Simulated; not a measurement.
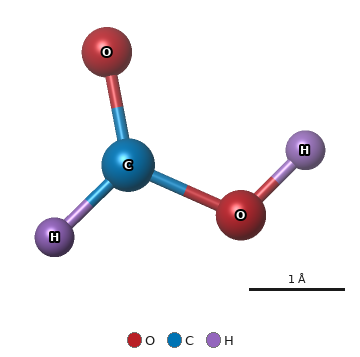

The structure (ball-and-stick view, seen on its broad side). Bond lengths as drawn: C–H 1.10 Å, C–O 1.22 to 1.30 Å and H–O 0.97 Å.

## Single-point calculation of CH₂O₂

The run: single-point calculation of CH₂O₂. Method and program: RKS PBE-D4/def2-TZVPPD.

The input adds 5 ghost centres (basis functions without nuclei or electrons, not drawn) at the places of a partner molecule, so the energy is that in the basis of the pair. The geometry: rigid move from PBE0-D4/def2-TZVP.

The input:
```yaml
crystal:
  periodic: [false, false, false]
  atoms:
    - {symbol: O, position_ang: [-0.037490, 0.167193, 3.061472]}
    - {symbol: C, position_ang: [-0.416343, -0.137476, 1.856900]}
    - {symbol: O, position_ang: [0.190680, 0.168282, 0.847269]}
    - {symbol: H, position_ang: [0.793704, 0.670810, 3.042343]}
    - {symbol: H, position_ang: [-1.352755, -0.705662, 1.863473]}
basis:
  gaussian:
    orbitals: "def2-TZVPPD.json"
    ghost_atoms:
      - {symbol: N, position_ang: [0.147107, -0.031883, -1.953356]}
      - {symbol: H, position_ang: [1.111097, 0.158395, -2.227192]}
      - {symbol: H, position_ang: [-0.124225, -0.945889, -2.314043]}
      - {symbol: H, position_ang: [-0.457798, 0.680039, -2.361869]}
      - {symbol: H, position_ang: [0.074278, -0.009652, -0.882600]}
hamiltonian: {xc: pbe, dispersion: d4}
```

Launched with:
```bash
dft run in.yaml --threads 4 --pin off --events-out ev --progress --plain --max-ram 9574MiB
```

Output:
```
Functional definition: PBE
  name "PBE"
  cite "Perdew, Burke & Ernzerhof, Phys. Rev. Lett. 77, 3865 (1996) doi:10.1103/PhysRevLett.77.3865"
  parent pbe
  parameter kappa = 0.804
  parameter beta = 0.06672455060314922
  exchange = pbe_x(kappa = kappa, mu = beta*pi^2/3)
  correlation = pbe_c(beta = beta)
1045 factors; their error is unknown
mean field evaluation 1: about -5154.2179 eV, gradient 6.2e1 eV
mean field evaluation 2: about -5126.8267 eV, gradient 1.3e2 eV
mean field evaluation 4: about -5160.3416 eV, gradient 1.2e1 eV
mean field evaluation 8: about -5160.5594 eV, gradient 1.6e-1 eV
mean field evaluation 16: about -5160.5473 eV, gradient 5.6e-5 eV
mean field -5160.54732643 eV, -189.6466163016 hartree, gradient 5.6e-5 eV, S^2 0.000000; 0 other end points of the search recorded, 0 dependent functions left out
reference -5160.54737519 eV, -189.6466180937 hartree; 12, 12 occupied and 244, 244 virtual orbitals, 1045 factors
Total energy: -5160.59221472 eV, -189.6482659160 hartree
```

Summary:

```tsv
quantity	value
outcome	converged
total energy	−5160.5922 eV
mean-field energy	−5160.5474 eV
dispersion energy	−0.0448 eV
SCF solution under orbital rotations	stable
hardware	4 threads of AMD EPYC, 31 GiB of memory available, shared host
wall time	1.2 s (CPU time 3.9 s)
peak memory	0.48 GiB
```
